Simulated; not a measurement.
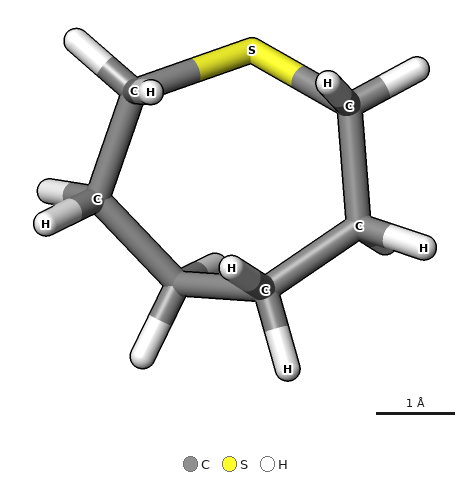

**Figure 1.** The input geometry (stick view, seen at a tilt). Bond lengths as drawn: C–C 1.49 to 1.56 Å, C–H 1.01 to 1.21 Å and C–S 1.78 to 1.82 Å.

Single-point calculation of C6H12S (charge −2)

- system: C6H12S, charge −2
- method: RKS PBE0/x2c-TZVPPall

Some settings of this run were made unusual or wrong on purpose. The geometry was changed on purpose from one at this level: PBE0-D4/def2-TZVP.

Input file:
```yaml
crystal:
  periodic: [false, false, false]
  atoms:
    - {symbol: C, position_ang: [0.035424, -0.111570, -1.371300]}
    - {symbol: C, position_ang: [-0.695168, -1.151357, -0.555639]}
    - {symbol: C, position_ang: [-0.046768, -1.590162, 0.757083]}
    - {symbol: C, position_ang: [0.569538, -0.521874, 1.648126]}
    - {symbol: S, position_ang: [-0.400991, 1.018098, 1.739424]}
    - {symbol: C, position_ang: [0.188938, 1.895650, 0.306206]}
    - {symbol: C, position_ang: [-0.287318, 1.311624, -1.060052]}
    - {symbol: H, position_ang: [1.169132, -0.310919, -1.250162]}
    - {symbol: H, position_ang: [-0.189998, -0.300704, -2.394198]}
    - {symbol: H, position_ang: [-0.892308, -1.981406, -1.165663]}
    - {symbol: H, position_ang: [-1.740783, -0.693460, -0.243219]}
    - {symbol: H, position_ang: [0.771326, -2.269903, 0.513005]}
    - {symbol: H, position_ang: [-0.735994, -2.152021, 1.340104]}
    - {symbol: H, position_ang: [1.595884, -0.260140, 1.227783]}
    - {symbol: H, position_ang: [0.702574, -0.913808, 2.565084]}
    - {symbol: H, position_ang: [-0.123964, 2.864871, 0.438541]}
    - {symbol: H, position_ang: [1.400860, 1.854746, 0.338627]}
    - {symbol: H, position_ang: [-1.369764, 1.453830, -1.090570]}
    - {symbol: H, position_ang: [0.133604, 1.984910, -1.841367]}
basis:
  gaussian: {orbitals: x2c-TZVPPall}
total_charge: -2
hamiltonian: {xc: {name: PBE0}}
output: {forces: true}
```

Hardware: 2 CPU threads and a GPU, shared host.

Run as:
```bash
dft run in.yaml --threads 2 --pin off --events-out ev --progress --plain --max-ram 32768MiB --backend cuda --devices 0, --max-vram 18GiB
```

Output:
```
Functional definition: PBE0
  name "PBE0"
  cite "Adamo & Barone, J. Chem. Phys. 110, 6158 (1999) doi:10.1063/1.478522"
  cite "Perdew, Burke & Ernzerhof, Phys. Rev. Lett. 77, 3865 (1996) doi:10.1103/PhysRevLett.77.3865"
  parent pbe
  parameter a = 0.25
  parameter kappa = 0.804
  parameter beta = 0.06672455060314922
  exchange = (1 - a)*pbe_x(kappa = kappa, mu = beta*pi^2/3) + a*exact_x
  correlation = pbe_c(beta = beta)
2095 factors; their error is unknown
mean field evaluation 1: about -17261.9476 eV, gradient 4.6e1 eV
mean field evaluation 2: about -17251.5015 eV, gradient 7.1e1 eV
mean field evaluation 4: about -17267.0027 eV, gradient 9.0e0 eV
mean field evaluation 8: about -17267.3361 eV, gradient 4.3e-1 eV
mean field evaluation 16: about -17267.3318 eV, gradient 3.7e-2 eV
mean field evaluation 32: about -17266.0945 eV, gradient 1.3e1 eV
mean field -17267.33183516 eV, -634.5627407244 hartree, gradient 1.8e-5 eV, S^2 0.000000; 4 other end points of the search recorded, 0 dependent functions left out
the calculation of the forces begins
reference -17267.33186518 eV, -634.5627418275 hartree; 33, 33 occupied and 363, 363 virtual orbitals, 2095 factors
Total energy: -17267.33186518 eV, -634.5627418275 hartree
Relativity: scalar
Atom 0 at     0.035424    -0.111570    -1.371300 Å, force     2.075790    -0.346614     1.896112 eV/Å
Atom 1 at    -0.695168    -1.151357    -0.555639 Å, force    -1.475243     2.641933     2.828980 eV/Å
Atom 2 at    -0.046768    -1.590162     0.757083 Å, force     0.683960     1.301054    -0.964465 eV/Å
Atom 3 at     0.569538    -0.521874     1.648126 Å, force    -0.217775     1.415135    -4.703902 eV/Å
Atom 4 at    -0.400991     1.018098     1.739424 Å, force     0.142856    -0.095746     1.240054 eV/Å
Atom 5 at     0.188938     1.895650     0.306206 Å, force     2.904647    -3.833000    -1.626328 eV/Å
Atom 6 at    -0.287318     1.311624    -1.060052 Å, force     0.264407     0.966702     1.571630 eV/Å
Atom 7 at     1.169132    -0.310919    -1.250162 Å, force    -1.541222     0.335231    -0.657918 eV/Å
Atom 8 at    -0.189998    -0.300704    -2.394198 Å, force    -0.336336    -0.218231    -1.994290 eV/Å
Atom 9 at    -0.892308    -1.981406    -1.165663 Å, force    -0.420012    -2.056680    -1.232866 eV/Å
Atom 10 at    -1.740783    -0.693460    -0.243219 Å, force     1.677868    -0.916201    -0.814292 eV/Å
Atom 11 at     0.771326    -2.269903     0.513005 Å, force     0.522850    -0.653296    -0.094080 eV/Å
Atom 12 at    -0.735994    -2.152021     1.340104 Å, force    -0.953097    -0.893935     0.676019 eV/Å
Atom 13 at     1.595884    -0.260140     1.227783 Å, force    -0.825928    -0.021354     0.554821 eV/Å
Atom 14 at     0.702574    -0.913808     2.565084 Å, force     0.494082    -1.303490     3.928103 eV/Å
Atom 15 at    -0.123964     2.864871     0.438541 Å, force    -0.821898     2.990188     0.183046 eV/Å
Atom 16 at     1.400860     1.854746     0.338627 Å, force    -2.292311     0.382018    -0.112859 eV/Å
Atom 17 at    -1.369764     1.453830    -1.090570 Å, force    -0.104873     0.103319    -0.315546 eV/Å
Atom 18 at     0.133604     1.984910    -1.841367 Å, force     0.222233     0.202967    -0.362217 eV/Å
Dipole moment:    -0.611886     0.523816     0.940103 e Å
```

Outcome:

| quantity | value |
| --- | --- |
| outcome | converged |
| total energy | −17267.3319 eV |
| SCF solution under orbital rotations | stable |
| largest force (length of the vector) | 5.077 eV/Å |
| wall time | 11 s (CPU time 14 s) |
| peak memory | 1 GiB |

This input holds a deliberate fault: charge. The run converged all the same; its numbers are those of the faulty input and shouldn't be used.

Hardware used: one NVIDIA H100 GPU, with 2 threads of AMD EPYC 7R13. The machine and GPU were shared, and the program was a development build.
